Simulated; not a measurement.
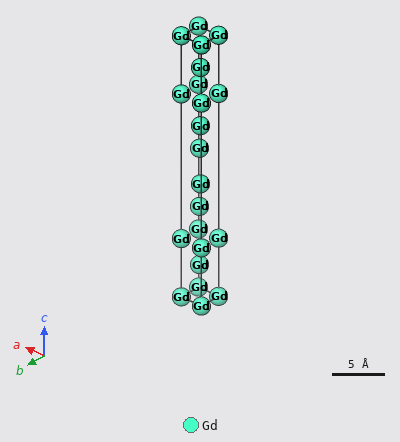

Fig. 1: The structure as given in the input (spheres-only view of the cell 3 times as large as that of the calculation, set on its symmetry axes, seen at an oblique angle). An atom can appear more than once, as a periodic image.

**Gd: single-point calculation**

- system: Gd (R-3m, 3 atoms in the cell)
- method: DFT, PBEsol, PAW with the program's default frozen-core files, scalar-relativistic, spin-polarised

The structure derives from a Materials Project entry. It belongs to a series of runs on one base structure; here: free moments from the typed start, PAW files. Figures and captions count atoms from 1; the log counts them from 0 in places.

### Output
```
basis.fft_grid_basis auto: the FFT boxes are laid along the combinations [[1, -1, 0], [0, 1, 0], [0, -1, 1]] of the cell's own vectors, 3.650, 9.148 and 3.650 Å long. The dense box has 25×64×25 points. Along the cell's own vectors, as sized, it would have 64×64×64, 6.55 times as many. Of the 12 symmetry operations that the crystal satisfies within crystal.symmetry.tolerance (time reversal apart; of a slab, those that keep its plane) the dense box along the cell's own vectors carries 12, and the one as laid loses 8 of those. basis.fft_grid_basis: typed keeps the cell's own vectors: state it where this run's energies or levels are differenced outside the engine with another run's, or held beside a run that keeps those vectors. Those combinations have planes normal to reciprocal vector 3, as the cell's own vectors have. Each planar average written beside output.write_density, output.write_potential has a row for each plane of the box: 25. The volumetric files lie along those combinations, not along the cell's own vectors: a cube or XSF file states them, and fields.json those of NumPy files.
Engine: dft, x86_64-unknown-linux-gnu
Pseudopotentials: kind: paw
Pseudopotential: Gd, paw, valence charge 18, recommended cutoff 420 eV (normal), Gd.paw
Functional definition: PBEsol
  exchange = pbesol_x
  correlation = pbesol_c
Crystal: 3 atoms, lattice volume = 102.696 Å³
Basis set: ecut = 420 eV, 2003 PW (Γ), FFT grids on a1−a2, a2, −a2+a3, exchange–correlation on 50×128×50 points (8 copies of the dense FFT grid, shifted against one another)
Bands: 45, of which v1, the nominal top of the filled ones, is band 27 counted from 1 (26 counted from 0)
Symmetry: 12 space group operations
Space group: R-3m (ITA 166), of the structure as read, at distance tolerance 4.7e-5 Å
Magnetic group: BNS 166.97 (UNI 1327), of the structure as read, at distance tolerance 4.7e-5 Å
k-points: 116 of 1000
Non-local potential: Gd, projectors of the file, l = 0: 3, l = 1: 2, l = 2: 2, l = 3: 3
PAW form: soft (Blöchl's): semilocal exchange-correlation on the pseudo side does not see the compensation charge
PAW frozen core: Gd, regenerated for the run's functional, and the local potential with it (the file was generated under x = pbe(κ = 0.804, μ = 0.2195149727645171), c = pbe(β = 0.06672455060314922))
PAW one-centre angular grid: Gd, 590 points (default); XC on 64 Gauss nodes
Initial density: superposition of atomic densities (chi_scale 0.1, normalization cell)
Starting moments: Σ|m| = 21 μB on 3 of 3 sites
Initial wavefunctions: pseudopotential atomic-orbital guess
Functional: x = pbesol(κ = 0.804, μ = 0.12345679012345678), c = pbesol(β = 0.046)
iter 1 solved again at ethr=8.80e-4 eV; its pass at ethr=3.10e-3 eV (dr2=4.75e-1 eV) is discarded
SCF iter   1: F=—  HF=-27683.341700 eV  |F-HF|=—  |Δ(HF+E_count)|=         —  Δρ=2.54e-2 (↑8.22e-3 ↓2.54e-2)  dr2=4.76e-1  dr2_m=2.42e-1  M=21.466 μB ∫|m|=21.466 μB  β_m=0.30  ethr=8.80e-4  ⟨swp⟩=1.0  Hψ=45868  notcnv=0
Mixer restart at iter 1: flushing history
preconditioner: auto → Kerker (q_TF=auto, 2.451 Å⁻¹)  [metal: Δε(μ)=0.001 eV  Ē_g=11.118 eV  σ=0.100 eV  W_gap=0.00  n_scr=30 (ndim 8)  ℏωp=25.4 eV  f_vac=0.000  D(μ)=10.19/eV (n_scr^D=138)]
spin=Collinear: Kerker preconditioning applied to the charge; magnetization (m = ρ↑ − ρ↓) channel mixes plain (no charge-response kernel on spin).
SCF iter   2: F=—  HF=-27683.476906 eV  |F-HF|=—  |Δ(HF+E_count)|=   1.35e-1  Δρ=2.16e-2 (↑6.88e-3 ↓2.16e-2)  dr2=3.62e-1  dr2_m=1.72e-1  M=21.576 μB ∫|m|=21.576 μB  β_m=0.41  ethr=8.80e-4  ⟨swp⟩=1.5  Hψ=11051  notcnv=0
SCF iter   3: F=—  HF=-27683.787102 eV  |F-HF|=—  |Δ(HF+E_count)|=   3.10e-1  Δρ=9.11e-3 (↑3.28e-3 ↓9.11e-3)  dr2=7.69e-2  dr2_m=3.02e-2  M=22.001 μB ∫|m|=22.001 μB  β_m=0.82  ethr=6.70e-4  ⟨swp⟩=3.4  Hψ=23593  notcnv=0
SCF iter   4: F=—  HF=-27683.861801 eV  |F-HF|=—  |Δ(HF+E_count)|=   7.47e-2  Δρ=1.28e-3 (↑1.11e-3 ↓1.28e-3)  dr2=6.68e-3  dr2_m=3.18e-4  M=22.366 μB ∫|m|=22.366 μB  β_m=0.77  ethr=1.42e-4  ⟨swp⟩=2.7  Hψ=22405  notcnv=0
SCF iter   5: F=—  HF=-27683.861503 eV  |F-HF|=—  |Δ(HF+E_count)|=   2.98e-4  Δρ=7.66e-4 (↑7.66e-4 ↓6.78e-4)  dr2=2.41e-3  dr2_m=1.28e-4  M=22.393 μB ∫|m|=22.393 μB  β_m=0.68  ethr=1.24e-5  ⟨swp⟩=2.0  Hψ=20085  notcnv=0
SCF iter   6: F=—  HF=-27683.861460 eV  |F-HF|=—  |Δ(HF+E_count)|=   4.30e-5  Δρ=4.03e-4 (↑4.03e-4 ↓3.51e-4)  dr2=4.18e-4  dr2_m=4.52e-5  M=22.420 μB ∫|m|=22.420 μB  β_m=0.77  ethr=4.46e-6  ⟨swp⟩=1.7  Hψ=13482  notcnv=0
SCF iter   7: F=—  HF=-27683.861457 eV  |F-HF|=—  |Δ(HF+E_count)|=   3.89e-6  Δρ=1.37e-4 (↑1.37e-4 ↓1.26e-4)  dr2=2.67e-5  dr2_m=1.17e-5  M=22.444 μB ∫|m|=22.444 μB  β_m=0.88  ethr=7.74e-7  ⟨swp⟩=2.5  Hψ=17858  notcnv=0
SCF iter   8: F=—  HF=-27683.861508 eV  |F-HF|=—  |Δ(HF+E_count)|=   5.10e-5  Δρ=6.67e-5 (↑6.67e-5 ↓6.53e-5)  dr2=3.22e-6  dr2_m=3.39e-6  M=22.458 μB ∫|m|=22.458 μB  β_m=0.83  ethr=4.95e-8  ⟨swp⟩=2.0  Hψ=18961  notcnv=0
SCF iter   9: F=—  HF=-27683.861525 eV  |F-HF|=—  |Δ(HF+E_count)|=   1.75e-5  Δρ=3.33e-5 (↑3.33e-5 ↓3.27e-5)  dr2=2.21e-7  dr2_m=9.61e-7  M=22.468 μB ∫|m|=22.468 μB  β_m=0.91  ethr=5.97e-9  ⟨swp⟩=2.7  Hψ=19586  notcnv=0
SCF iter  10: F=—  HF=-27683.861532 eV  |F-HF|=—  |Δ(HF+E_count)|=   7.32e-6  Δρ=1.14e-5 (↑1.01e-5 ↓1.14e-5)  dr2=1.02e-7  dr2_m=9.15e-8  M=22.475 μB ∫|m|=22.475 μB  β_m=0.96  ethr=4.09e-10  ⟨swp⟩=3.6  Hψ=23839  notcnv=0
SCF iter  11: F=—  HF=-27683.861533 eV  |F-HF|=—  |Δ(HF+E_count)|=   7.91e-7  Δρ=3.64e-6 (↑2.32e-6 ↓3.64e-6)  dr2=1.87e-8  dr2_m=6.91e-9  M=22.477 μB ∫|m|=22.477 μB  β_m=0.98  ethr=1.89e-10  ⟨swp⟩=3.2  Hψ=20175  notcnv=0
SCF iter  12: F=-27683.861533 eV  HF=-27683.861533 eV  |F-HF|=5.56e-8  |Δ(HF+E_count)|=   7.89e-8  Δρ=7.97e-6 (↑1.01e-6 ↓7.97e-6)  dr2=6.13e-8  dr2_m=1.65e-8  M=22.478 μB ∫|m|=22.478 μB  ethr=3.46e-11  ⟨swp⟩=7.4  Hψ=72092  notcnv=0
SCF 1 converged in 12 iterations: F = -27683.861533 eV  dr2 = 6.13e-8
  greatest PAW one-centre occupation: 0.999 electrons in one spin orbital (limit 2), on the Gd atom at site 0 (counted from 0), in its partial waves of l = 0
```

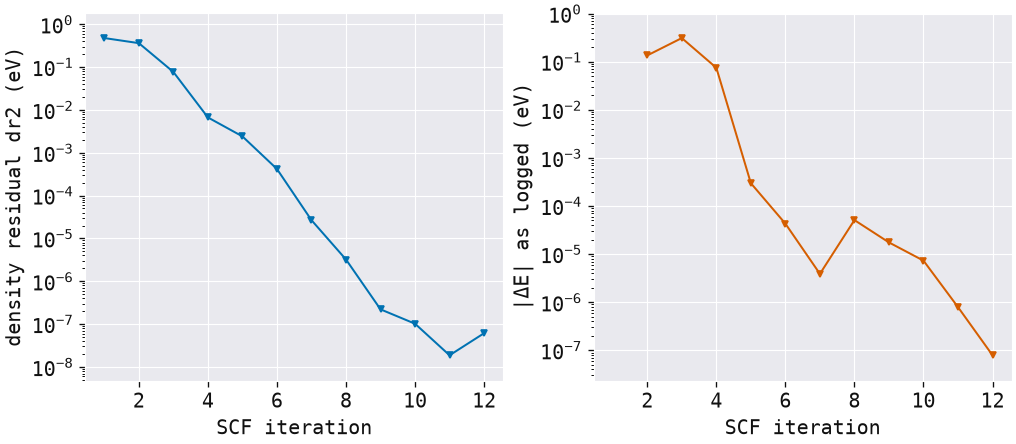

Fig. 2: Convergence of the self-consistent field: density residual dr2 and size of the energy change against the SCF iteration. The residual comes down, with one marked jump up, by a factor of about 3, at step 12.

```
the search or the solves at the SCF's close seem to have found levels that the self-consistency loop had missed (the run counts 1). By its estimate they hold under 1e-12 electrons; where the run keeps them, the occupations were computed again with them
SCF converged after 12 iterations
Magnetization: 22.4779 μB (38.2389 up, 15.7611 down)
Absolute magnetization: 22.4779 μB (∫|ρ↑−ρ↓|, with the PAW one-centre terms)
Spin contamination: 0.0353 ħ² per cell (⟨S²⟩ above its minimum at these occupations)
Per-site moments (μB) at R_I (Å): [(7.252881880030373, 1.4951131485665823), (7.2589919514077925, 1.4951131485665823), (7.258991951407793, 1.4951131485665823)]
Free energy (F): -27683.861533 eV
Harris-Foulkes:  -27683.861533 eV  (|F-HF|=5.56e-8)
Internal energy: -27683.612173 eV  (E = F + TS)
E sigma→0 (E₀):  -27683.736853 eV
Entropy (-TS):   -0.249361 eV (-83.120 meV/atom)
Fermi energy:    11.650289 eV
--- Per-component energies (eV) ---
  E_band       = -123.635811
  E_kinetic    = 1201.660701
  E_local      = -6490.023412  (includes V_loc(G=0)·N_el)
  E_nonlocal   = 885.771821
  E_hartree    = 2676.380857
  E_xc         = -689.713601
  E_vxc        = -750.488139  (∫ρ·V_xc dr)
  E_paw        = -19045.241572  (= ΣΔE_a)
  E_vpaw       = -323.340510  (= ΣTr[D̂ρ^β])
  E_aug_tail   = 0.000000  (compensation charges beyond the density's cutoff)
  E_ewald      = -6224.430479
  E_core_change = 1.983512  (= ΣΔE_core)
  E_smearing   = -0.249361  (= −TS)
  E_closure    = -0.000000  (closes the sum)
  Σ components = -27683.861533   (vs F -27683.861533, Δ=0.00e0)
--- Forces (eV/Å), atoms counted from 1 ---
  atom   1  Gd     0.00000000     0.00000000    -0.00000000
  atom   2  Gd     0.00000000    -0.00000000    -0.09963239
  atom   3  Gd     0.00000000     0.00000000     0.09963239
  max |Σ_I F_I| component: 4.16e-17 eV/Å
--- Stress (GPa, compression-positive) ---
       -2.466334       0.000000       0.000000
        0.000000      -2.466334      -0.000000
        0.000000      -0.000000      -2.990967
  P = ⅓ Tr σ = -2.6412 GPa (-26.412 kbar)
--- Band table (eV; the first three rows and the last of 232) ---
  k-point 0 ↑: bands = ["-33.5127", "-33.4800", "-33.4524", "-11.1108", "-11.1063", "-10.6981", "-10.6981", "-10.6851", "-10.6851", "-10.6204", "-10.6190", "-10.6190", "6.6501", "7.0079", "7.0187", "7.0197", "7.0545", "7.0545", "7.0585", "7.0712", "7.0712", "7.0826", "7.0854", "7.0854", "7.1076", "7.1100", "7.1100", "7.1477", "7.1477", "7.1534", "7.1534", "7.1555", "7.1575", "7.1782", "8.7281", "8.7537", "11.9283", "12.0183", "12.8609", "12.8609", "12.9849", "13.0619", "13.0619", "13.3378", "13.3378"]
  k-point 1 ↑: bands = ["-33.5083", "-33.4773", "-33.4495", "-11.1177", "-11.0842", "-10.7422", "-10.7224", "-10.7112", "-10.6973", "-10.6679", "-10.6279", "-10.6265", "6.8782", "7.0138", "7.0248", "7.0316", "7.0525", "7.0573", "7.0611", "7.0705", "7.0716", "7.0774", "7.0906", "7.0916", "7.1046", "7.1099", "7.1114", "7.1400", "7.1418", "7.1449", "7.1477", "7.1517", "7.1548", "7.1681", "8.8801", "9.0406", "11.7495", "11.7948", "12.6186", "12.6670", "13.0533", "13.2330", "13.2793", "13.3156", "13.4975"]
  k-point 2 ↑: bands = ["-33.4963", "-33.4702", "-33.4421", "-11.1107", "-11.0699", "-10.8491", "-10.8215", "-10.7746", "-10.7443", "-10.7291", "-10.6502", "-10.6470", "7.0264", "7.0399", "7.0406", "7.0527", "7.0624", "7.0636", "7.0669", "7.0726", "7.0795", "7.0963", "7.0987", "7.1036", "7.1110", "7.1176", "7.1189", "7.1209", "7.1284", "7.1377", "7.1378", "7.1500", "7.1599", "7.5328", "9.3081", "9.6807", "11.3293", "11.4022", "12.0654", "12.3330", "12.9431", "13.4128", "13.4242", "13.7659", "13.8881"]
  k-point 115 ↓: bands = ["-30.3849", "-30.3737", "-30.3195", "-9.0145", "-8.4593", "-8.4197", "-8.3323", "-8.3323", "-8.2657", "-8.2657", "-8.2391", "-8.2391", "8.1644", "8.1815", "10.1328", "11.9599", "12.0211", "12.0251", "12.0853", "12.1416", "12.1660", "12.1660", "12.1801", "12.1801", "12.1890", "12.2080", "12.2080", "12.2852", "12.2852", "12.3152", "12.3152", "12.3894", "12.3894", "12.4085", "12.4115", "12.4328", "13.4562", "13.5837", "13.6588", "13.8815", "13.8815", "14.1832", "14.1832", "14.3825", "14.3825"]
```

### File rho_z.tsv
```
# z_ang	rho[e/angstrom^3]	rho_spin[e/angstrom^3]
# format = dft-planar-average/11
# lattice	1.824856192	1.053581214	8.902390770
# lattice	-1.824856192	1.053581214	8.902390770
# lattice	0.000000000	-2.107162427	8.902390770
# sites	3
# site	64	0.000000000	0.000000000	0.000000000
# site	64	0.000000000	0.000000000	5.953325158
# site	64	0.000000000	0.000000000	20.753847152
0.000000	7.372641e-1	3.357525e-1
0.365935	7.369725e-1	3.278983e-1
0.731870	7.340228e-1	3.129069e-1
1.097805	7.238784e-1	3.065872e-1
1.463739	7.025133e-1	3.133129e-1
1.829674	6.671037e-1	3.189586e-1
2.195609	6.145692e-1	3.026027e-1
2.561544	5.423212e-1	2.548641e-1
2.927479	4.530389e-1	1.858151e-1
3.293414	3.581327e-1	1.168669e-1
3.659348	2.740281e-1	6.561568e-2
4.025283	2.139634e-1	3.695026e-2
4.391218	1.836055e-1	2.569442e-2
4.757153	1.836055e-1	2.569442e-2
5.123088	2.139634e-1	3.695026e-2
5.489023	2.740281e-1	6.561568e-2
5.854958	3.581327e-1	1.168669e-1
6.220892	4.530389e-1	1.858151e-1
6.586827	5.423212e-1	2.548641e-1
6.952762	6.145692e-1	3.026027e-1
7.318697	6.671037e-1	3.189586e-1
7.684632	7.025133e-1	3.133129e-1
8.050567	7.238784e-1	3.065872e-1
8.416501	7.340228e-1	3.129069e-1
8.782436	7.369725e-1	3.278983e-1
```

### File v_z.tsv
```
# z_ang	v_es[eV]	v_tot_up[eV]	v_tot_dn[eV]
# format = dft-planar-average/11
# xc	pbesol
# density_cutoff_ev	1680
# datasets	Gd=:simpson_from_first_knot:soft:shift=-928461
# lattice	1.824856192	1.053581214	8.902390770
# lattice	-1.824856192	1.053581214	8.902390770
# lattice	0.000000000	-2.107162427	8.902390770
# sites	3
# site	64	0.000000000	0.000000000	0.000000000
# site	64	0.000000000	0.000000000	5.953325158
# site	64	0.000000000	0.000000000	20.753847152
0.000000	2.971694e0	-8.375090e0	-7.632373e0
0.365935	3.082619e0	-8.238133e0	-7.503463e0
0.731870	3.379968e0	-7.856429e0	-7.143128e0
1.097805	3.801784e0	-7.286619e0	-6.601802e0
1.463739	4.337358e0	-6.544867e0	-5.889201e0
1.829674	5.024470e0	-5.607087e0	-4.979462e0
2.195609	5.861704e0	-4.487607e0	-3.891183e0
2.561544	6.774984e0	-3.260723e0	-2.703589e0
2.927479	7.657516e0	-2.037043e0	-1.527160e0
3.293414	8.431189e0	-9.257583e-1	-4.599476e-1
3.659348	9.084522e0	8.218621e-3	4.483645e-1
4.025283	9.595594e0	7.034982e-1	1.138539e0
4.391218	9.882831e0	1.076787e0	1.515303e0
4.757153	9.882831e0	1.076787e0	1.515303e0
5.123088	9.595594e0	7.034982e-1	1.138539e0
5.489023	9.084522e0	8.218621e-3	4.483645e-1
5.854958	8.431189e0	-9.257583e-1	-4.599476e-1
6.220892	7.657516e0	-2.037043e0	-1.527160e0
6.586827	6.774984e0	-3.260723e0	-2.703589e0
6.952762	5.861704e0	-4.487607e0	-3.891183e0
7.318697	5.024470e0	-5.607087e0	-4.979462e0
7.684632	4.337358e0	-6.544867e0	-5.889201e0
8.050567	3.801784e0	-7.286619e0	-6.601802e0
8.416501	3.379968e0	-7.856429e0	-7.143128e0
8.782436	3.082619e0	-8.238133e0	-7.503463e0
```

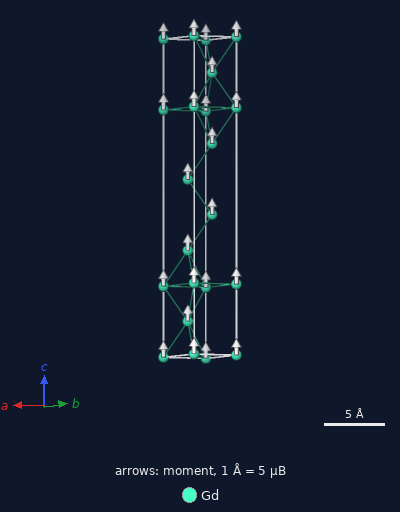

Fig. 3: Magnetic moments of the sites as white arrows (ball-and-stick view of the cell 3 times as large as that of the calculation, set on its symmetry axes, seen at an oblique angle); small moments hardly show. The run is collinear, so the axis drawn is arbitrary. Site moments: Gd2, Gd3 (7.26 μB); Gd1 (7.25 μB). They are counted near the atoms and needn't add up to the moment of the cell. Atoms are counted from 1 in the order of the input.

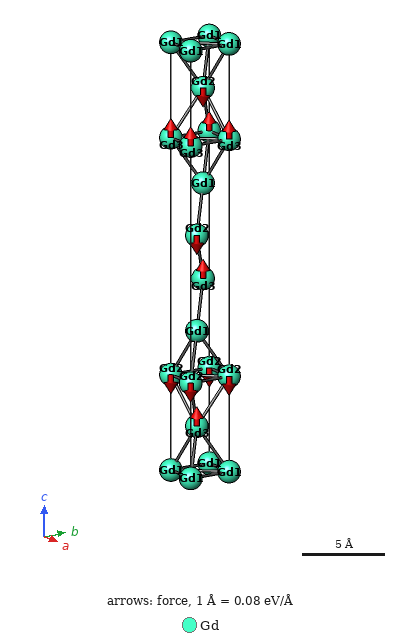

Fig. 4: Forces on the atoms as red arrows (ball-and-stick view of the cell 3 times as large as that of the calculation, set on its symmetry axes, seen slightly off an axis; atoms are numbered from 1 in the order of the input). The largest act on Gd2, Gd3 (0.10 eV/Å). The geometry is not a stationary point of this energy.

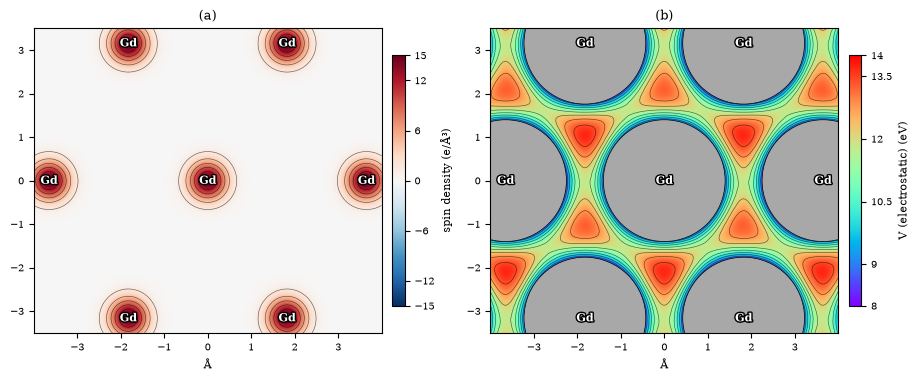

Fig. 5: (a) magnetisation density (up minus down); (b) electrostatic potential (local pseudopotential plus Hartree) felt by an electron on the (001) plane of the conventional cell. Grey discs, where drawn, cover atomic cores. Atoms in the plane: Gd. The cell of the calculation (3 atoms) carries 22.5 μB net. Outside the cores the potential energy rises away from the atoms and is highest about 2.1 Å from the nearest atoms; outside the discs it spans about 5 eV, and its zero is arbitrary. The fields are those of the smooth PAW valence density.

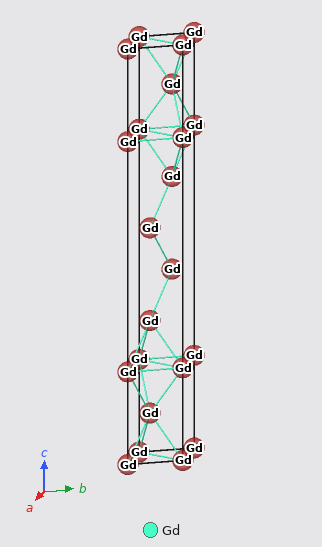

Fig. 6: Isosurfaces of the spin density (up minus down) at +1.5 (red) and −1.5 e/Å³ (blue), seen slightly off an axis. Sticks mark near contacts. The outline is the cell set on symmetry axes. The cell of the calculation (3 atoms) carries 22.5 μB net. Only one sign reaches the isovalue.

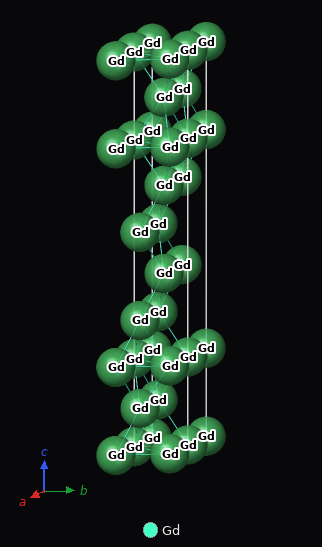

Fig. 7: Isosurface of the valence charge density (pseudo) at 0.2 e/Å³ (green), seen slightly off an axis. Sticks mark near contacts. The outline is the cell set on symmetry axes. At this value the density breaks into separate islands; it holds about 85 % of the electrons treated as valence (semicore included). It is pinched off along the Gd–Gd (3.62 Å) and Gd–Gd (3.67 Å) contacts. On the grid the lowest density along these lines, outside the cores, is 0.1 e/Å³ (Gd–Gd, 3.62 Å) and 0.09 e/Å³ (Gd–Gd, 3.67 Å).

The run was set up as follows.

### Input file
```yaml
crystal:
  lattice:
    - [1.8248561918, 1.0535812136, 8.90239077]
    - [-1.8248561918, 1.0535812136, 8.90239077]
    - [0.0, -2.1071624271, 8.90239077]
  atoms:
    - { symbol: Gd, position: [0.0, 0.0, 0.0], spin: 7.0 }
    - { symbol: Gd, position: [0.2229111, 0.2229111, 0.2229111], spin: 7.0 }
    - { symbol: Gd, position: [0.7770889, 0.7770889, 0.7770889], spin: 7.0 }
magnetization:
  spin_polarized: true
kpoints:
  mp_grid: { grid: [10, 10, 10] }
scf:
  occupations: { method: fermi_dirac, width: 0.1 }
hamiltonian:
  xc: pbesol
  pseudopotentials: { kind: paw }
output:
  forces: true
  stress: true
  eigenvalues: true
  write_density: true
  write_potential: true
  elf: true
  volumetric_format: npy
```

Command:
```bash
dft run input.yaml --threads 2 --pin off --max-ram 6144MiB --backend cpu --events-out ev --progress --plain --runs-dir out
```

### Summary

```csv
quantity,value
outcome,converged
space group (tolerance 0.01 Å),R-3m (166)
electrons treated,54
free energy,−27683.8615 eV
Fermi energy,11.650 eV
net moment of the cell,22.48 μB
integrated absolute moment,22.48 μB
pressure,−2.64 GPa
largest force (length of the vector),0.100 eV/Å
hardware,"2 threads of Intel Xeon @ 2.50GHz (Skylake/Cascade Lake), 16 GiB of memory available, shared host"
wall time,51 s (CPU time 98 s)
peak memory,0.98 GiB
```
